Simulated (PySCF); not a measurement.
**CH4O3S: NMR shifts, electronic excitations and K edges in gas and solvents**

Aim: compute the NMR shifts, electronic excitations and K edges of CH4O3S (`CS(=O)(=O)O`), and see what a dielectric continuum does where one was used.

Programs: PySCF 2.14.0, with density-fitted response routines of our own. Each step states its level of theory. These are calculated values for one molecule, in the gas phase or a continuum, unless marked as measured. Atoms count from 0, in the outputs and in this text.

**What was measured.**

Pretsch, Buehlmann, Badertscher, Structure Determination of Organic Compounds, 4th ed. (2009) reports, for a solution: 13C shift of C0 against TMS 39.6 ppm.

The runs below are set against these values where they give the same quantity.

**1. The molecule as given**

9 atoms, charge 0, multiplicity 1; geometry from: GFN2-xTB.

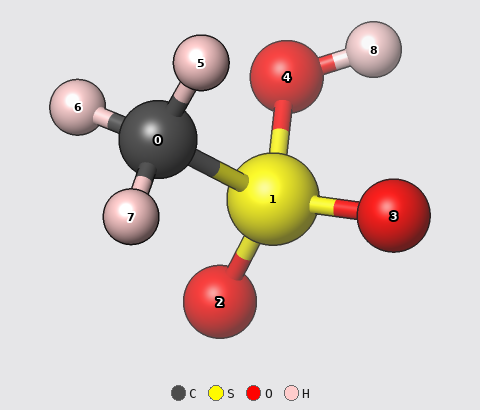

The starting geometry (carbon dark grey, sulfur yellow, oxygen red, hydrogen pink), atoms numbered.

**2. Relaxing the molecule at PBE0-D3(BJ)/def2-SVP**

The job: settings as JSON, then the geometry in Å.

```
{"job": {"xc": "PBE0", "basis": "def2-SVP", "d3": "d3bj", "grid": 1, "kind": "geom"}, "charge": 0, "multiplicity": 1}
C     -1.119393    -0.235785    -0.072338
S      0.671257    -0.291739    -0.034608
O      1.149996    -1.044343    -1.143672
O      1.139360    -0.610643     1.279629
O      1.000596     1.272474    -0.273605
H     -1.454023     0.328453     0.786138
H     -1.399552     0.243022    -0.999326
H     -1.483906    -1.253157    -0.037550
H      1.509226     1.597712     0.470153
```

The log of the run:

```text
step   0  E = -663.56311989  max force = 0.030631
step   1  E = -663.56578677  max force = 0.004724
step   2  E = -663.56587994  max force = 0.002041
step   3  E = -663.56590181  max force = 0.000476
step   4  E = -663.56591349  max force = 0.002064
step   5  E = -663.56591381  max force = 0.002246
step   6  E = -663.56592024  max force = 0.001259
step   7  E = -663.56592155  max force = 0.000323
optimisation converged
```

Run time: 58 s. Hardware: 1 thread, shared host.

The steps of the relaxation:

| step | energy from step 0 (eV) | largest force component (eV/Å) |
| --- | --- | --- |
| 0 | 0.0000 | 1.5751 |
| 1 | -0.0726 | 0.2429 |
| 2 | -0.0751 | 0.1050 |
| 3 | -0.0757 | 0.0245 |
| 4 | -0.0760 | 0.1061 |
| 5 | -0.0760 | 0.1155 |
| 6 | -0.0762 | 0.0647 |
| 7 | -0.0762 | 0.0166 |

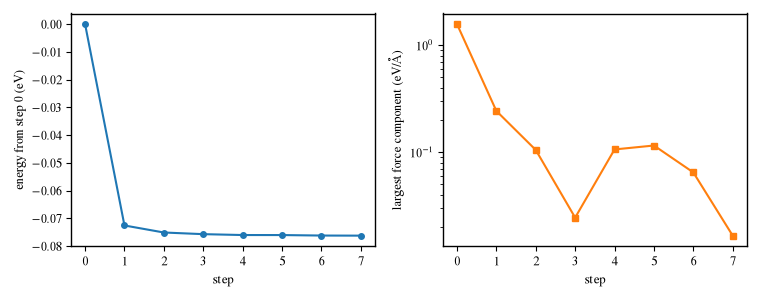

Energy and force, step by step.

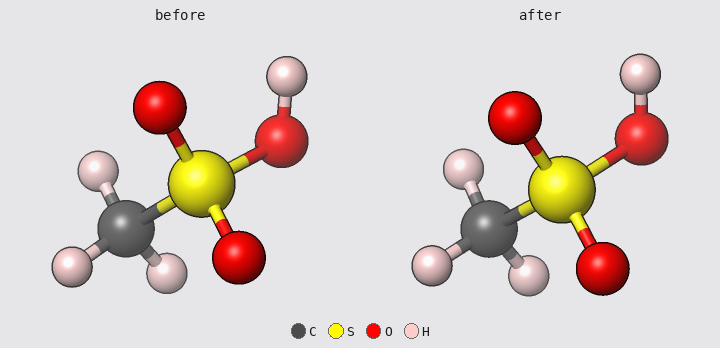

The geometry before (left) and after (right).

Close pairs (by a distance rule), those that changed most:

| bond | before (Å) | after (Å) | change (Å) |
| --- | --- | --- | --- |
| S1–O3 | 1.431 | 1.453 | +0.022 |
| C0–S1 | 1.792 | 1.771 | -0.021 |
| S1–O2 | 1.423 | 1.444 | +0.021 |
| C0–H7 | 1.081 | 1.098 | +0.017 |
| C0–H6 | 1.080 | 1.097 | +0.016 |
| C0–H5 | 1.080 | 1.096 | +0.016 |
| O4–H8 | 0.958 | 0.970 | +0.012 |
| S1–O4 | 1.616 | 1.628 | +0.012 |

The next job starts from the end point, and lists it.

| at the end point | value |
| --- | --- |
| point group (found at 0.08 Å tolerance) | C1 |
| rotational constants (GHz, main isotopes) | 4.758, 4.507, 4.397 |
| dipole moment (D) | 3.55 |

**3. Shielding tensors: PBE0/pcSseg-1 in chloroform**

The job: settings as JSON, then the geometry in Å.

```
{"job": {"kind": "nmr", "xc": "PBE0", "basis": "pcSseg-1", "solvent": "chloroform", "pop": true}, "charge": 0, "multiplicity": 1}
C     -1.143963    -0.345730    -0.093202
S      0.620555    -0.491754    -0.094670
O      1.025631    -1.164637    -1.306656
O      1.069507    -0.932579     1.214904
O      1.037956     1.076374    -0.225757
H     -1.448866     0.254195     0.772339
H     -1.454685     0.118698    -1.036690
H     -1.540105    -1.366829    -0.017373
H      1.536865     1.295407     0.576652
```

Method: GIAO PBE0/pcSseg-1 NMR shielding, non-relativistic, IEF-PCM chloroform.

The log of the run:

```text
coarse grid: 8448 points
cycle   1  E = -663.5558130234  dE =  1.347e+00  |g| = 1.189e+00  |ddm| = 2.926e+00
cycle   2  E = -663.1314659538  dE =  4.243e-01  |g| = 1.954e+00  |ddm| = 2.083e+00
cycle   3  E = -663.7960061624  dE = -6.645e-01  |g| = 1.838e-01  |ddm| = 1.409e+00
cycle   4  E = -663.8016966156  dE = -5.690e-03  |g| = 7.543e-02  |ddm| = 1.590e-01
cycle   5  E = -663.8025925835  dE = -8.960e-04  |g| = 2.050e-02  |ddm| = 5.072e-02
cycle   6  E = -663.8026810159  dE = -8.843e-05  |g| = 3.408e-03  |ddm| = 1.595e-02
cycle   7  E = -663.8026831788  dE = -2.163e-06  |g| = 1.346e-03  |ddm| = 3.214e-03
final grid: 78072 points
cycle   8  E = -663.8645775054  dE = -1.560e-05  |g| = 1.020e-02  |ddm| = 1.798e-02
cycle   9  E = -663.8645595742  dE =  1.793e-05  |g| = 1.404e-02  |ddm| = 1.636e-02
cycle  10  E = -663.8645967262  dE = -3.715e-05  |g| = 1.762e-03  |ddm| = 9.763e-03
cycle  11  E = -663.8645972727  dE = -5.465e-07  |g| = 2.814e-04  |ddm| = 1.365e-03
cycle  12  E = -663.8645972848  dE = -1.207e-08  |g| = 1.331e-04  |ddm| = 2.571e-04
cycle  13  E = -663.8645972878  dE = -3.050e-09  |g| = 3.039e-05  |ddm| = 9.637e-05
cycle  14  E = -663.8645972880  dE = -1.567e-10  |g| = 1.095e-05  |ddm| = 2.432e-05
converged SCF energy = -663.8645972880

GIAO shielding tensors (ppm)
atom      isotropic    diamagn.    paramagn.     s11        s22        s33       span
  0 C      139.868     255.732    -115.864    112.593    121.215    185.796     73.203
  1 S      166.365    1051.111    -884.745     24.993    141.246    332.857    307.864
  2 O       88.885     399.208    -310.322     53.221     86.824    126.610     73.389
  3 O       92.131     400.906    -308.776     44.583     94.893    136.916     92.333
  4 O      117.535     396.519    -278.984     23.904     46.981    281.721    257.817
  5 H       28.295      30.013      -1.719     25.077     26.347     33.460      8.383
  6 H       28.088      29.402      -1.315     25.021     26.166     33.076      8.055
  7 H       28.173      28.393      -0.220     25.373     26.072     33.074      7.701
  8 H       26.036      30.923      -4.886     21.210     22.059     34.840     13.629
```

It took 21 s on 1 thread, shared host.

The references, computed at this level on geometries of the same kind, shield at (ppm): 1H TMS 31.25, 13C TMS 185.2, 17O H2O 341.0, 33S CS2 495. Their shielding less the atom's gives the shift. The references are single molecules in the same continuum, so shifts against H2O, NH3, PH3, H3PO4 or CFCl3 are not on the usual liquid scales and can be off by tens of ppm. Atoms listed in one row are averaged.

| atoms | environment | σ (ppm) | δ (ppm) | measured |
| --- | --- | --- | --- | --- |
| C0 | methyl carbon bonded to S | 139.9 | 45.3 | 39.6 |
| H8 | hydrogen on an oxygen bonded to S | 26.04 | 5.21 | – |
| H5, H6, H7 | hydrogen on a methyl carbon bonded to S | 28.19 | 3.06 | – |
| S1 | sulfonyl sulfur | 166 | 329 | – |
| O2, O3 | S=O oxygen | 90.5 | 250.5 | – |
| O4 | oxygen bonded to S, H | 117.5 | 223.4 | – |

Measured data from: solution, not stated per compound (mostly CDCl3 or CCl4); Pretsch, Buehlmann, Badertscher, Structure Determination of Organic Compounds, 4th ed. (2009), against TMS.

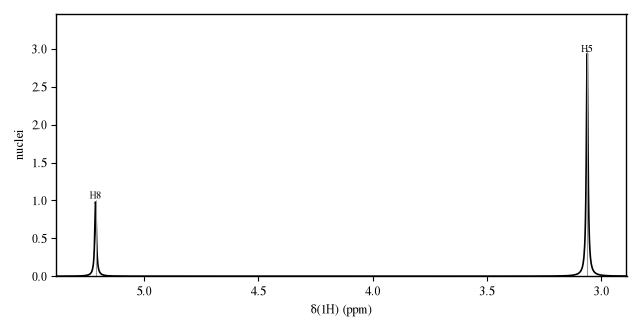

1H lines at the computed shifts, without couplings. Lines are broadened to a width of 0.01 ppm (Lorentzian).

The run also stored atomic charges by several schemes (e):

| atoms | Mulliken | IAO | Hirshfeld | ESP fit |
| --- | --- | --- | --- | --- |
| C0 | -0.39 | -0.63 | -0.11 | -0.57 |
| S1 | 1.13 | 2.15 | 0.57 | 1.18 |
| O2, O3 | -0.55 | -0.88 | -0.34 | -0.56 |
| O4 | -0.47 | -0.74 | -0.21 | -0.59 |

ESP fit charges:

| atom | value (e) |
| --- | --- |
| C0 | -0.57 |
| S1 | 1.18 |
| O2 | -0.55 |
| O3 | -0.58 |
| O4 | -0.59 |
| H5 | 0.20 |
| H6 | 0.23 |
| H7 | 0.21 |
| H8 | 0.46 |

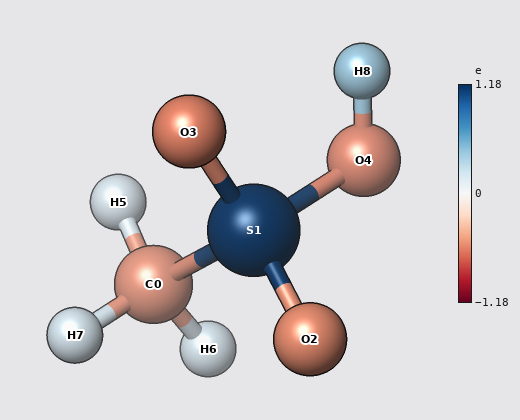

ESP fit charges, as colours on the atoms.

Mayer bond orders: C0–S1 0.96, S1–O2 1.78, S1–O3 1.73, S1–O4 0.95.

**4. Shielding tensors: PBE0/pcSseg-1 in tetrahydrofuran**

The job, as its differences from that of step 3:

```diff
@@ -1,2 +1,2 @@
-{"job": {"kind": "nmr", "xc": "PBE0", "basis": "pcSseg-1", "solvent": "chloroform", "pop": true}, "charge": 0, "multiplicity": 1}
+{"job": {"kind": "nmr", "xc": "PBE0", "basis": "pcSseg-1", "solvent": "tetrahydrofuran", "pop": false}, "charge": 0, "multiplicity": 1}
 C     -1.143963    -0.345730    -0.093202
```

Level: GIAO PBE0/pcSseg-1 NMR shielding, non-relativistic, IEF-PCM tetrahydrofuran.

The log of the run:

```text
coarse grid: 8448 points
cycle   1  E = -663.5591013423  dE =  1.344e+00  |g| = 1.187e+00  |ddm| = 2.926e+00
cycle   2  E = -663.1448075193  dE =  4.143e-01  |g| = 1.938e+00  |ddm| = 2.059e+00
cycle   3  E = -663.7982376417  dE = -6.534e-01  |g| = 1.783e-01  |ddm| = 1.389e+00
cycle   4  E = -663.8035808710  dE = -5.343e-03  |g| = 7.400e-02  |ddm| = 1.542e-01
cycle   5  E = -663.8044449802  dE = -8.641e-04  |g| = 1.998e-02  |ddm| = 4.951e-02
cycle   6  E = -663.8045287105  dE = -8.373e-05  |g| = 3.256e-03  |ddm| = 1.548e-02
cycle   7  E = -663.8045307487  dE = -2.038e-06  |g| = 1.187e-03  |ddm| = 3.052e-03
final grid: 78072 points
cycle   8  E = -663.8664180294  dE = -1.577e-05  |g| = 1.015e-02  |ddm| = 1.795e-02
cycle   9  E = -663.8664010281  dE =  1.700e-05  |g| = 1.382e-02  |ddm| = 1.615e-02
cycle  10  E = -663.8664371402  dE = -3.611e-05  |g| = 1.684e-03  |ddm| = 9.562e-03
cycle  11  E = -663.8664376397  dE = -4.995e-07  |g| = 2.642e-04  |ddm| = 1.315e-03
cycle  12  E = -663.8664376502  dE = -1.048e-08  |g| = 1.294e-04  |ddm| = 2.421e-04
cycle  13  E = -663.8664376530  dE = -2.868e-09  |g| = 2.841e-05  |ddm| = 9.179e-05
cycle  14  E = -663.8664376532  dE = -1.464e-10  |g| = 9.357e-06  |ddm| = 2.205e-05
converged SCF energy = -663.8664376532

GIAO shielding tensors (ppm)
atom      isotropic    diamagn.    paramagn.     s11        s22        s33       span
  0 C      139.792     255.712    -115.920    112.373    121.040    185.963     73.591
  1 S      165.321    1051.138    -885.816     25.870    141.500    328.594    302.725
  2 O       90.787     399.375    -308.588     55.256     88.857    128.249     72.993
  3 O       93.569     401.015    -307.446     46.299     96.127    138.282     91.982
  4 O      117.818     396.607    -278.789     23.739     47.734    281.982    258.243
  5 H       28.244      29.953      -1.708     25.016     26.281     33.436      8.420
  6 H       28.058      29.357      -1.300     24.982     26.121     33.070      8.088
  7 H       28.142      28.344      -0.203     25.329     26.024     33.071      7.742
  8 H       25.926      30.844      -4.918     21.064     21.936     34.778     13.714
```

Run time: 14 s. Hardware: 1 thread, shared host.

Key values: δ C0 45.5, S1 330, O2 249.6, O4 224.0, H8 5.32, H5 3.10 ppm (means over like atoms).

**5. Shielding tensors: PBE0/pcSseg-1 in water**

The job, as its differences from that of step 4:

```diff
@@ -1,2 +1,2 @@
-{"job": {"kind": "nmr", "xc": "PBE0", "basis": "pcSseg-1", "solvent": "tetrahydrofuran", "pop": false}, "charge": 0, "multiplicity": 1}
+{"job": {"kind": "nmr", "xc": "PBE0", "basis": "pcSseg-1", "solvent": "water", "pop": false}, "charge": 0, "multiplicity": 1}
 C     -1.143963    -0.345730    -0.093202
```

With the program's defaults for keys left out, this is: GIAO PBE0/pcSseg-1 NMR shielding, non-relativistic, IEF-PCM water.

The log of the run:

```text
coarse grid: 8448 points
cycle   1  E = -663.5647117721  dE =  1.338e+00  |g| = 1.183e+00  |ddm| = 2.926e+00
cycle   2  E = -663.1667392870  dE =  3.980e-01  |g| = 1.912e+00  |ddm| = 2.021e+00
cycle   3  E = -663.8020753873  dE = -6.353e-01  |g| = 1.695e-01  |ddm| = 1.356e+00
cycle   4  E = -663.8068806663  dE = -4.805e-03  |g| = 7.168e-02  |ddm| = 1.465e-01
cycle   5  E = -663.8076947665  dE = -8.141e-04  |g| = 1.917e-02  |ddm| = 4.765e-02
cycle   6  E = -663.8077713573  dE = -7.659e-05  |g| = 3.054e-03  |ddm| = 1.478e-02
cycle   7  E = -663.8077732233  dE = -1.866e-06  |g| = 9.845e-04  |ddm| = 2.836e-03
final grid: 78072 points
cycle   8  E = -663.8696480042  dE = -1.596e-05  |g| = 1.009e-02  |ddm| = 1.792e-02
cycle   9  E = -663.8696320984  dE =  1.591e-05  |g| = 1.357e-02  |ddm| = 1.588e-02
cycle  10  E = -663.8696669718  dE = -3.487e-05  |g| = 1.587e-03  |ddm| = 9.304e-03
cycle  11  E = -663.8696674161  dE = -4.444e-07  |g| = 2.415e-04  |ddm| = 1.253e-03
cycle  12  E = -663.8696674248  dE = -8.630e-09  |g| = 1.232e-04  |ddm| = 2.225e-04
cycle  13  E = -663.8696674274  dE = -2.576e-09  |g| = 2.608e-05  |ddm| = 8.539e-05
cycle  14  E = -663.8696674275  dE = -1.264e-10  |g| = 6.504e-06  |ddm| = 1.896e-05
converged SCF energy = -663.8696674275

GIAO shielding tensors (ppm)
atom      isotropic    diamagn.    paramagn.     s11        s22        s33       span
  0 C      139.663     255.679    -116.016    111.986    120.743    186.261     74.276
  1 S      163.507    1051.181    -887.674     27.389    141.927    321.204    293.816
  2 O       94.095     399.670    -305.576     58.772     92.398    131.115     72.343
  3 O       96.000     401.199    -305.199     49.217     98.171    140.611     91.395
  4 O      118.288     396.762    -278.473     23.379     49.058    282.428    259.049
  5 H       28.152      29.844      -1.692     24.904     26.162     33.390      8.486
  6 H       28.009      29.283      -1.275     24.918     26.046     33.062      8.144
  7 H       28.091      28.264      -0.173     25.258     25.945     33.069      7.811
  8 H       25.730      30.706      -4.976     20.804     21.717     34.668     13.864
```

Run time: 16 s. Hardware: 1 thread, shared host.

In short: δ C0 45.8, S1 332, O2 248.1, O4 224.9, H8 5.51, H5 3.16 ppm (means over like atoms).

**6. NMR shieldings: WP04/pcSseg-1 in chloroform**

The job, as its differences from that of step 5:

```diff
@@ -1,2 +1,2 @@
-{"job": {"kind": "nmr", "xc": "PBE0", "basis": "pcSseg-1", "solvent": "water", "pop": false}, "charge": 0, "multiplicity": 1}
+{"job": {"kind": "nmr", "xc": "WP04", "basis": "pcSseg-1", "solvent": "chloroform", "pop": false}, "charge": 0, "multiplicity": 1}
 C     -1.143963    -0.345730    -0.093202
```

Method: GIAO WP04/pcSseg-1 NMR shielding, non-relativistic, IEF-PCM chloroform.

The log of the run:

```text
coarse grid: 8448 points
cycle   1  E = -672.8936901841  dE =  1.417e+00  |g| = 1.649e+00  |ddm| = 3.004e+00
cycle   2  E = -671.7870018460  dE =  1.107e+00  |g| = 2.928e+00  |ddm| = 2.956e+00
cycle   3  E = -673.3205488733  dE = -1.534e+00  |g| = 3.814e-01  |ddm| = 2.260e+00
cycle   4  E = -673.3447152620  dE = -2.417e-02  |g| = 1.849e-01  |ddm| = 3.590e-01
cycle   5  E = -673.3499805315  dE = -5.265e-03  |g| = 5.929e-02  |ddm| = 1.264e-01
cycle   6  E = -673.3506687334  dE = -6.882e-04  |g| = 1.017e-02  |ddm| = 4.488e-02
cycle   7  E = -673.3506856899  dE = -1.696e-05  |g| = 4.416e-03  |ddm| = 9.325e-03
cycle   8  E = -673.3506887419  dE = -3.052e-06  |g| = 1.871e-03  |ddm| = 3.543e-03
final grid: 78072 points
cycle   9  E = -673.4353150624  dE = -2.277e-05  |g| = 9.714e-03  |ddm| = 1.683e-02
cycle  10  E = -673.4352771605  dE =  3.790e-05  |g| = 1.707e-02  |ddm| = 1.726e-02
cycle  11  E = -673.4353326865  dE = -5.553e-05  |g| = 2.246e-03  |ddm| = 1.154e-02
cycle  12  E = -673.4353336261  dE = -9.397e-07  |g| = 3.596e-04  |ddm| = 1.608e-03
cycle  13  E = -673.4353336418  dE = -1.564e-08  |g| = 2.094e-04  |ddm| = 3.398e-04
cycle  14  E = -673.4353336497  dE = -7.956e-09  |g| = 3.119e-05  |ddm| = 1.502e-04
cycle  15  E = -673.4353336498  dE = -1.098e-10  |g| = 1.878e-05  |ddm| = 2.890e-05
converged SCF energy = -673.4353336498

GIAO shielding tensors (ppm)
atom      isotropic    diamagn.    paramagn.     s11        s22        s33       span
  0 C      125.524     255.624    -130.100     98.111    106.073    172.387     74.276
  1 S      134.114    1054.469    -920.355    -10.134    108.771    303.704    313.837
  2 O       82.205     401.143    -318.939     41.682     84.655    120.277     78.595
  3 O       84.068     402.965    -318.897     28.270     93.623    130.312    102.042
  4 O      108.892     398.655    -289.762      9.817     38.244    278.616    268.799
  5 H       28.506      30.525      -2.019     25.553     26.694     33.272      7.719
  6 H       28.317      29.793      -1.476     25.510     26.505     32.935      7.425
  7 H       28.393      28.534      -0.141     25.797     26.437     32.945      7.148
  8 H       26.068      31.023      -4.956     21.305     22.338     34.560     13.255
```

It took 16 s on 1 thread, shared host.

Key values: δ C0 47.6, S1 328, O2 241.8, O4 216.0, H8 5.48, H5 3.14 ppm (means over like atoms).

**7. Shielding tensors: wB97X-D/pcSseg-1 in chloroform**

The job, as its differences from that of step 6:

```diff
@@ -1,2 +1,2 @@
-{"job": {"kind": "nmr", "xc": "WP04", "basis": "pcSseg-1", "solvent": "chloroform", "pop": false}, "charge": 0, "multiplicity": 1}
+{"job": {"kind": "nmr", "xc": "wB97X-D", "basis": "pcSseg-1", "solvent": "chloroform", "pop": false}, "charge": 0, "multiplicity": 1}
 C     -1.143963    -0.345730    -0.093202
```

With the program's defaults for keys left out, this is: GIAO wB97X-D/pcSseg-1 NMR shielding, non-relativistic, IEF-PCM chloroform.

The log of the run:

```text
coarse grid: 8448 points
cycle   1  E = -663.8500211037  dE =  1.441e+00  |g| = 1.260e+00  |ddm| = 2.884e+00
cycle   2  E = -663.6793369908  dE =  1.707e-01  |g| = 1.655e+00  |ddm| = 1.840e+00
cycle   3  E = -664.1329714974  dE = -4.536e-01  |g| = 1.023e-01  |ddm| = 1.041e+00
cycle   4  E = -664.1342912560  dE = -1.320e-03  |g| = 5.885e-02  |ddm| = 8.771e-02
cycle   5  E = -664.1348509206  dE = -5.597e-04  |g| = 8.575e-03  |ddm| = 3.323e-02
cycle   6  E = -664.1348658480  dE = -1.493e-05  |g| = 2.512e-03  |ddm| = 8.195e-03
cycle   7  E = -664.1348674214  dE = -1.573e-06  |g| = 5.825e-04  |ddm| = 2.177e-03
final grid: 78072 points
cycle   8  E = -664.1962344670  dE = -7.788e-05  |g| = 4.173e-03  |ddm| = 2.264e-02
cycle   9  E = -664.1962353017  dE = -8.346e-07  |g| = 4.203e-03  |ddm| = 5.605e-03
cycle  10  E = -664.1962385484  dE = -3.247e-06  |g| = 7.940e-04  |ddm| = 2.796e-03
cycle  11  E = -664.1962386548  dE = -1.064e-07  |g| = 2.716e-04  |ddm| = 7.254e-04
cycle  12  E = -664.1962386748  dE = -1.999e-08  |g| = 7.342e-05  |ddm| = 3.178e-04
cycle  13  E = -664.1962386761  dE = -1.272e-09  |g| = 3.087e-05  |ddm| = 9.723e-05
cycle  14  E = -664.1962386763  dE = -1.924e-10  |g| = 8.243e-06  |ddm| = 3.051e-05
converged SCF energy = -664.1962386763

GIAO shielding tensors (ppm)
atom      isotropic    diamagn.    paramagn.     s11        s22        s33       span
  0 C      138.826     255.640    -116.814    111.339    120.002    185.136     73.797
  1 S      160.557    1051.353    -890.796     19.351    137.004    325.315    305.964
  2 O       92.184     399.825    -307.641     55.754     90.204    130.594     74.840
  3 O       95.656     401.545    -305.890     47.140     98.516    141.310     94.170
  4 O      119.529     397.223    -277.695     25.543     49.184    283.859    258.316
  5 H       28.399      30.151      -1.752     25.210     26.454     33.533      8.324
  6 H       28.196      29.516      -1.320     25.154     26.275     33.159      8.005
  7 H       28.265      28.466      -0.201     25.473     26.148     33.175      7.702
  8 H       26.094      30.963      -4.870     21.247     22.113     34.922     13.675
```

Wall time 21 s (1 thread, shared host).

In short: δ C0 46.5, S1 333, O2 245.7, O4 220.1, H8 5.27, H5 3.07 ppm (means over like atoms).

[end of part 1 of 2]
